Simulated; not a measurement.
# Mn₂B: geometry relaxation (part 1 of 3)

Mn₂B (I4/mcm, 6 atoms in the cell), computed with DFT PBE, scalar-relativistic, plane waves, PAW, spin-polarised.

The structure derives from an entry of the Crystallography Open Database. Figures and captions count atoms from 1; the log counts them from 0 in places.

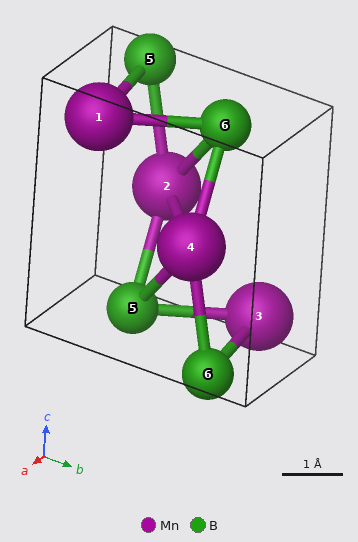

Fig. 1: The input geometry (ball-and-stick view of the cell of the calculation, seen slightly off an axis; atoms are numbered from 1 in the order of the input). An atom can appear more than once, as a periodic image.

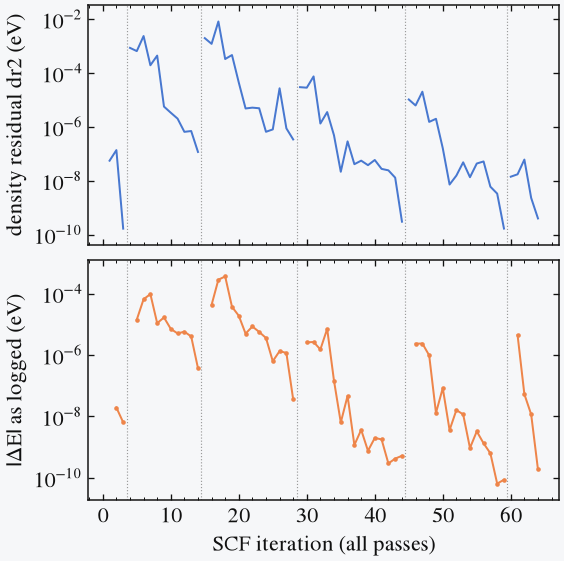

Fig. 2: Convergence of the self-consistent field: density residual dr2 and size of the energy change against the SCF iteration. The dotted lines part the SCF passes of the relaxation: geometry steps, rejected trials and re-solves on a re-selected basis. The 6 passes take 3 to 16 iterations each, 64 in all.

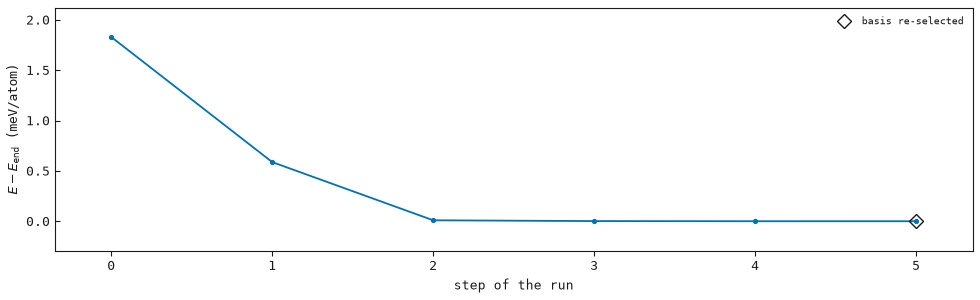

Fig. 3: Progress of the relaxation, step by step (the first geometry is step 0 here and step 1 in the log).

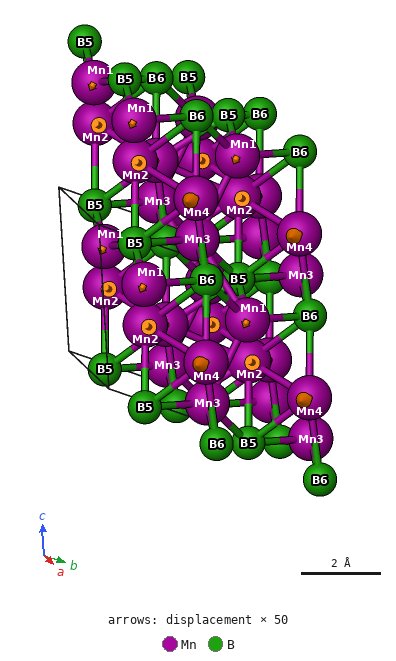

Fig. 4: The starting structure with the displacements (without the part carried along by the change of the cell) as orange arrows, magnified 50 times (ball-and-stick view of the cell of the calculation, repeated 2 × 2 × 2, seen slightly off an axis). Over 4 geometry steps the energy falls by 1.8 meV per atom. Largest force component: 0.22 eV/Å at the start, 0.00014 eV/Å at the end. Pressure: −10.33 GPa at the start and −10.32 GPa at the end. The largest moves relative to the cell, 0.018 Å, are those of Mn2 and Mn4. By element the largest moves are Mn 0.018 Å, B 0.003 Å. The drawn cell changes at constant volume: a = b 4.204 → 4.216 Å (+0.3 %), c 4.204 → 4.187 Å (−0.4 %), α 104.5° → 104.7°, β 104.5° → 104.7°, γ 119.9° → 119.7°. Among the contacts that change: Mn2–Mn4 2.373 → 2.341 Å, Mn1–Mn3 2.373 → 2.348 Å, Mn2–B5 2.196 → 2.188 Å, Mn1–B5 2.196 → 2.202 Å. The space group (tolerance 0.01 Å) goes from I4/mcm (No. 140) to Fmm2 (No. 42). A last SCF at the same geometry on a re-selected plane-wave basis shifts the energy by next to nothing (0.0 meV per atom). (Atoms are counted from 1 in the order of the input.)

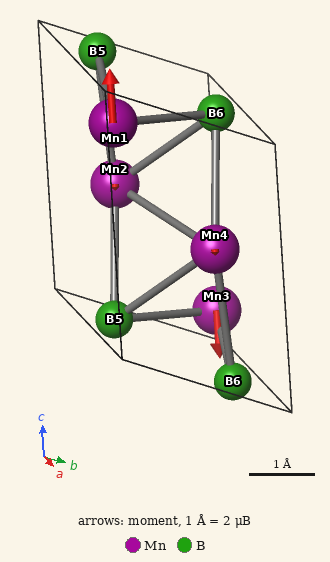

Fig. 5: Magnetic moments of the sites as red arrows (ball-and-stick view of the cell of the calculation, seen slightly off an axis; atoms are numbered from 1 in the order of the input); small moments hardly show. The run is collinear, so the axis drawn is arbitrary. Site moments: Mn1 (1.71 μB); Mn3 (−1.52 μB); Mn2, Mn4 (−0.21 μB). They are counted near the atoms and needn't add up to the moment of the cell.

The input and output of the run follow.

### Input
```yaml
crystal:
  lattice:
    - [-2.5739999074, 2.5739999074, 2.1039999244]
    - [2.5739999074, -2.5739999074, 2.1039999244]
    - [2.5739999074, 2.5739999074, -2.1039999244]
  atoms:
    - { symbol: Mn, position: [0.663, 0.163, 0.826], spin: 1.88 }
    - { symbol: Mn, position: [0.163, 0.337, 0.5], spin: -0.27 }
    - { symbol: Mn, position: [0.337, 0.837, 0.174], spin: -1.63 }
    - { symbol: Mn, position: [0.837, 0.663, 0.5], spin: -0.27 }
    - { symbol: B, position: [0.25, 0.25, 0.0] }
    - { symbol: B, position: [0.75, 0.75, 0.0] }
basis:
  ecutwfc: 420
  ecutrho_ratio: 4
kpoints:
  mp_grid: { grid: [8, 8, 8] }
hamiltonian:
  xc: pbe
scf:
  occupations: { method: gaussian, width: 0.05 }
  lower_state_search: "off"
output:
  forces: true
  stress: true
  eigenvalues: true
  populations: true
magnetization:
  spin_polarized: true
relax:
  f_tol: 0.015
  max_steps: 40
  cell: { stress_tol: 0.15, fix: [volume] }
checkpoint:
  read: start.run
  write: ck
  compress: false
  write_wavefunctions: false
  write_every: 100000
```

Run as:
```bash
dft run input.yaml --threads 4 --pin off --max-ram 8192MiB --backend cpu --events-out ev --progress --plain --runs-dir out
```

### Log
```
Warning: checkpoint.read: spin seed differs: saved 030bf2b932e1…, current 6dc6e61e858a…; the loaded state replaces the seed-built initial guess (but the starting_ns of a DFT+U solve that opens without the state's occupation matrices), so the run may converge into the producing seed's basin, or, where the symmetry group that follows from this deck's starting moments and starting_ns does not hold the saved magnetisation, lose that magnetisation at its first build. Where atoms have moved since the state was saved, this difference can also decide whether moments are moved with them. A self-consistent run of this deck without the state starts from its starting moments and, under a DFT+U term, its starting_ns
Engine: dft, aarch64-unknown-linux-gnu
Pseudopotentials: kind: paw
Pseudopotential: Mn, paw, valence charge 15, recommended cutoff 420 eV (normal), Mn.paw
Pseudopotential: B, paw, valence charge 3, recommended cutoff 420 eV (normal), B.paw
Functional definition: PBE
  parameter kappa = 0.804
  parameter beta = 0.06672455060314922
  exchange = pbe_x(kappa = kappa, mu = beta*pi^2/3)
  correlation = pbe_c(beta = beta)
Crystal: 6 atoms, lattice volume = 55.760 Å³
Basis set: ecut = 420 eV, 1079 PW (Γ), exchange–correlation on 60×60×60 points (8 copies of the dense FFT grid, shifted against one another)
Bands: 43, of which v1, the nominal top of the filled ones, is band 33 counted from 1 (32 counted from 0)
Symmetry: 4 space group operations
Space group: Fmm2 (ITA 42), of the structure as read, at distance tolerance 3.8e-5 Å
Magnetic group: BNS 42.219 (UNI 317), of the structure as read, at distance tolerance 3.8e-5 Å
k-points: 95 of 512 (time reversal used)
Non-local potential: Mn, projectors of the file, l = 0: 3, l = 1: 2, l = 2: 3, l = 3: 1
Non-local potential: B, projectors of the file, l = 0: 2, l = 1: 2, l = 2: 1
PAW form: soft (Blöchl's): semilocal exchange-correlation on the pseudo side does not see the compensation charge
PAW one-centre angular grid: Mn, 590 points (default); XC on 64 Gauss nodes
PAW one-centre angular grid: B, 110 points (default); XC on 64 Gauss nodes
Initial density: read from a saved state, or passed on in memory by an earlier SCF of this step, an earlier step, the calling program or the single point that the run made first
Stability of the state it starts from, as read at its close in the collinear treatment: read near zero (lowest Ritz value 0.11 of the free energy's curvature over one without interaction, by its minimisation under the symmetry group of the SCF that read it); nothing settles its magnetic order
Starting moments: Σ|m| = 4.05 μB on 4 of 6 sites; this step starts from the density that it was given
Initial wavefunctions: pseudopotential atomic-orbital guess
Functional: x = pbe(κ = 0.804, μ = 0.2195149727645171), c = pbe(β = 0.06672455060314922)
iter 1 solved again at ethr=9.63e-8 eV; its pass at ethr=3.10e-3 eV (dr2=6.35e-5 eV) is discarded
SCF iter   1: F=—  HF=-15909.556368 eV  |F-HF|=—  |Δ(HF+E_count)|=         —  Δρ=5.15e-6 (↑4.49e-6 ↓5.15e-6)  dr2=5.54e-8  dr2_m=4.32e-10  M=-0.261 μB ∫|m|=4.293 μB  β_m=0.30  ethr=9.63e-8  ⟨swp⟩=3.0  Hψ=50042  notcnv=0
preconditioner: auto → Kerker (q_TF=auto, 2.806 Å⁻¹)  [metal: Δε(μ)=0.006 eV  Ē_g=5.389 eV  σ=0.050 eV  W_gap=0.07  n_scr=16 (ndim 8)  ℏωp=29.0 eV  f_vac=0.000  D(μ)=2.98/eV (n_scr^D=18)]
spin=Collinear: Kerker preconditioning applied to the charge; magnetization (m = ρ↑ − ρ↓) channel mixes plain (no charge-response kernel on spin).
SCF iter   2: F=—  HF=-15909.556368 eV  |F-HF|=—  |Δ(HF+E_count)|=   1.95e-8  Δρ=7.71e-6 (↑7.43e-6 ↓7.71e-6)  dr2=1.37e-7  dr2_m=1.01e-9  M=-0.261 μB ∫|m|=4.293 μB  β_m=0.30  ethr=8.39e-11  ⟨swp⟩=6.1  Hψ=32713  notcnv=0
SCF iter   3: F=-15909.556368 eV  HF=-15909.556368 eV  |F-HF|=1.82e-12  |Δ(HF+E_count)|=   6.45e-9  Δρ=9.68e-7 (↑8.56e-7 ↓9.68e-7)  dr2=1.66e-10  dr2_m=3.98e-10  M=-0.261 μB ∫|m|=4.293 μB  ethr=8.39e-11  ⟨swp⟩=2.3  Hψ=21469  notcnv=0
SCF 1 converged in 3 iterations: F = -15909.556368 eV  dr2 = 1.66e-10
  greatest PAW one-centre occupation: 1.000 electrons in one spin orbital (limit 2), on the Mn atom at site 0 (counted from 0), in its partial waves of l = 0
no probe read this state for a lower one beside it (scf.lower_state_search): an SCF that set out along what the orbitals read of the open shells (or to have them read: on a GPU, or by another smearing), or from atoms, led an earlier run to the saved state that this one reads
relax step   1: F+E_penalty+E_count = -15909.55636783 eV  Δ(F+E_penalty+E_count) = +0.000e0 eV  max|allowed force component| = 2.240e-1 eV/Å  Δτ_max = 0.0000 Å  P = -10.330 GPa  Ω = 55.760 Å³  fix = [volume]  reactions: volume -10.330 GPa  (3 SCF iters, dr2 threshold 1.00e-7 eV, accepted)
Basis set: ecut = 420 eV, 1055 PW (Γ), exchange–correlation on 60×60×60 points (8 copies of the dense FFT grid, shifted against one another)
Initial density: handed on by an earlier stage of this run
Initial wavefunctions: those handed on with the density
iter 1 solved again at ethr=1.23e-6 eV; its pass at ethr=3.10e-3 eV (dr2=8.10e-4 eV) is discarded
SCF iter   1: F=—  HF=-15909.563851 eV  |F-HF|=—  |Δ(HF+E_count)|=         —  Δρ=9.03e-4 (↑9.03e-4 ↓8.55e-4)  dr2=8.58e-4  dr2_m=1.69e-4  M=-0.257 μB ∫|m|=4.297 μB  β_m=0.30  ethr=1.23e-6  ⟨swp⟩=2.0  Hψ=35231  notcnv=0
preconditioner: auto → Kerker (q_TF=auto, 2.806 Å⁻¹)  [metal: Δε(μ)=0.007 eV  Ē_g=5.389 eV  σ=0.050 eV  W_gap=0.08  n_scr=16 (ndim 8)  ℏωp=29.0 eV  f_vac=0.000  D(μ)=2.99/eV (n_scr^D=26)]
spin=Collinear: Kerker preconditioning applied to the charge; magnetization (m = ρ↑ − ρ↓) channel mixes plain (no charge-response kernel on spin).
SCF iter   2: F=—  HF=-15909.563837 eV  |F-HF|=—  |Δ(HF+E_count)|=   1.42e-5  Δρ=6.96e-4 (↑6.96e-4 ↓6.84e-4)  dr2=6.51e-4  dr2_m=9.89e-5  M=-0.257 μB ∫|m|=4.296 μB  β_m=0.53  ethr=1.23e-6  ⟨swp⟩=1.0  Hψ=8170  notcnv=0
SCF iter   3: F=—  HF=-15909.563902 eV  |F-HF|=—  |Δ(HF+E_count)|=   6.55e-5  Δρ=1.05e-3 (↑1.05e-3 ↓9.70e-4)  dr2=2.36e-3  dr2_m=4.84e-5  M=-0.256 μB ∫|m|=4.300 μB  β_m=0.26  ethr=9.86e-7  ⟨swp⟩=2.3  Hψ=10373  notcnv=0  recentre
SCF iter   4: F=—  HF=-15909.563806 eV  |F-HF|=—  |Δ(HF+E_count)|=   9.61e-5  Δρ=4.17e-4 (↑3.17e-4 ↓4.17e-4)  dr2=1.94e-4  dr2_m=3.43e-5  M=-0.256 μB ∫|m|=4.299 μB  β_m=0.41  ethr=9.86e-7  ⟨swp⟩=1.2  Hψ=8211  notcnv=0
SCF iter   5: F=—  HF=-15909.563817 eV  |F-HF|=—  |Δ(HF+E_count)|=   1.09e-5  Δρ=5.86e-4 (↑5.86e-4 ↓3.00e-4)  dr2=4.43e-4  dr2_m=1.90e-5  M=-0.254 μB ∫|m|=4.300 μB  β_m=0.41  ethr=2.93e-7  ⟨swp⟩=2.0  Hψ=11050  notcnv=0
SCF iter   6: F=—  HF=-15909.563800 eV  |F-HF|=—  |Δ(HF+E_count)|=   1.67e-5  Δρ=1.90e-4 (↑1.32e-4 ↓1.90e-4)  dr2=5.66e-6  dr2_m=1.17e-5  M=-0.254 μB ∫|m|=4.301 μB  β_m=0.58  ethr=2.93e-7  ⟨swp⟩=1.3  Hψ=8273  notcnv=0
SCF iter   7: F=—  HF=-15909.563807 eV  |F-HF|=—  |Δ(HF+E_count)|=   7.10e-6  Δρ=1.56e-4 (↑1.56e-4 ↓1.12e-4)  dr2=3.35e-6  dr2_m=8.72e-6  M=-0.253 μB ∫|m|=4.302 μB  β_m=0.38  ethr=8.57e-9  ⟨swp⟩=2.0  Hψ=11997  notcnv=0
SCF iter   8: F=—  HF=-15909.563813 eV  |F-HF|=—  |Δ(HF+E_count)|=   5.04e-6  Δρ=1.27e-4 (↑1.27e-4 ↓8.16e-5)  dr2=2.02e-6  dr2_m=5.48e-6  M=-0.252 μB ∫|m|=4.302 μB  β_m=0.41  ethr=5.08e-9  ⟨swp⟩=2.0  Hψ=11297  notcnv=0
SCF iter   9: F=—  HF=-15909.563818 eV  |F-HF|=—  |Δ(HF+E_count)|=   5.76e-6  Δρ=6.94e-5 (↑6.79e-5 ↓6.94e-5)  dr2=6.53e-7  dr2_m=2.26e-6  M=-0.250 μB ∫|m|=4.302 μB  β_m=0.91  ethr=3.05e-9  ⟨swp⟩=2.0  Hψ=13146  notcnv=0
SCF iter  10: F=—  HF=-15909.563822 eV  |F-HF|=—  |Δ(HF+E_count)|=   4.02e-6  Δρ=4.20e-5 (↑2.26e-5 ↓4.20e-5)  dr2=7.00e-7  dr2_m=4.47e-7  M=-0.247 μB ∫|m|=4.301 μB  β_m=0.96  ethr=9.09e-10  ⟨swp⟩=7.0  Hψ=36646  notcnv=0
SCF iter  11: F=-15909.563823 eV  HF=-15909.563823 eV  |F-HF|=8.10e-8  |Δ(HF+E_count)|=   3.73e-7  Δρ=2.08e-5 (↑2.08e-5 ↓1.49e-5)  dr2=1.17e-7  dr2_m=1.19e-7  M=-0.246 μB ∫|m|=4.299 μB  ethr=9.09e-10  ⟨swp⟩=3.0  Hψ=26978  notcnv=0
SCF 2 converged in 11 iterations: F = -15909.563823 eV  dr2 = 1.17e-7
relax step   2: F+E_penalty+E_count = -15909.56382259 eV  Δ(F+E_penalty+E_count) = -7.455e-3 eV  max|allowed force component| = 1.423e-1 eV/Å  Δτ_max = 0.0062 Å  P = -10.294 GPa  Ω = 55.760 Å³  energy of the carried Pulay correction = +2.705e-17 eV  fix = [volume]  reactions: volume -10.294 GPa  (11 SCF iters, dr2 threshold 6.00e-7 eV, accepted)
iter 1 solved again at ethr=3.02e-6 eV; its pass at ethr=3.10e-3 eV (dr2=1.99e-3 eV) is discarded
```

Time and hardware: the PBE fixed-volume relaxation behind this (6 atoms in its input) took 2.9 min (wall time) on 4 threads of Arm Neoverse N1, with a peak memory of 0.63 GiB. The host was shared, so the time is rough. The program was a development build.
